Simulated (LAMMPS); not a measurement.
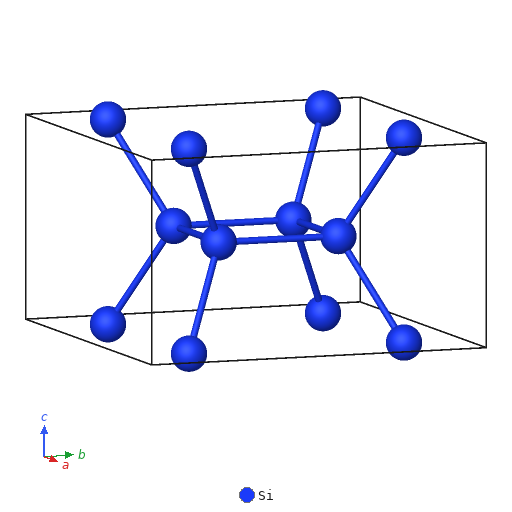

System: Si, space group I4/mmm (No. 139). The picture shows the conventional cell.

Structure:
```
CELL_PARAMETERS angstrom
-3.32544 3.32544 1.92239
3.32544 -3.32544 1.92239
3.32544 3.32544 -1.92239
ATOMIC_POSITIONS crystal
Si 0.82120 0.17880 0.00000
Si 0.17880 0.82120 0.00000
Si 0.82120 0.82120 0.64240
Si 0.17880 0.17880 0.35760
```

Calculation (LAMMPS 22 Jul 2025 update 4): interatomic potential or force field; energies at scaled volumes of the given cell, shape and fractions fixed unless a setting frees them, counted from the fit's minimum, third-order Birch-Murnaghan fit.

method Tersoff; potentials SiC_1994.tersoff.

What does the calculation give for the energy against volume? The volume takes the values 19.98, 20.41, 20.83, 21.26, 21.68, 22.11, 22.53 Å³/atom.

A third-order Birch–Murnaghan fit gives V0 = 21.36 Å³/atom, B0 = 89.9 GPa and B′ = 4.3. The energy is 28.04 meV/atom at volume 19.98 Å³/atom and 16.44 meV/atom at 22.53 Å³/atom; the lowest computed point is at volume 21.26 Å³/atom (0.14 meV/atom).

```tsv
volume (Å³/atom)	energy (meV/atom)
19.98	28.04
20.41	12.92
20.83	3.82
21.26	0.14
21.68	1.33
22.11	6.91
22.53	16.44
```

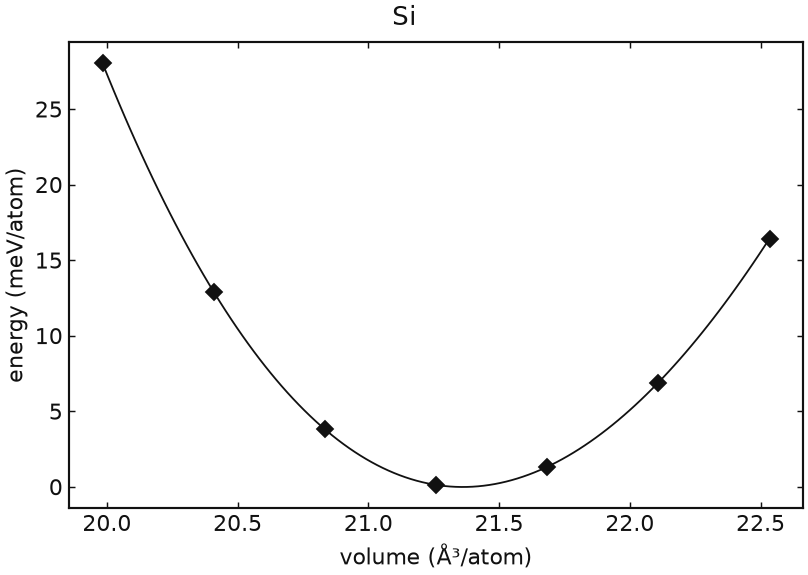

Note: shape and atomic fractions are frozen while scaling, which makes layered, chain and framework solids too stiff.

Cost: the LAMMPS run behind this needed 0.18 s of wall time on one thread of Intel Xeon 6975P-C (Granite Rapids). Command: `lmp -in in.lammps -log none -nocite`. The host was shared with other jobs.
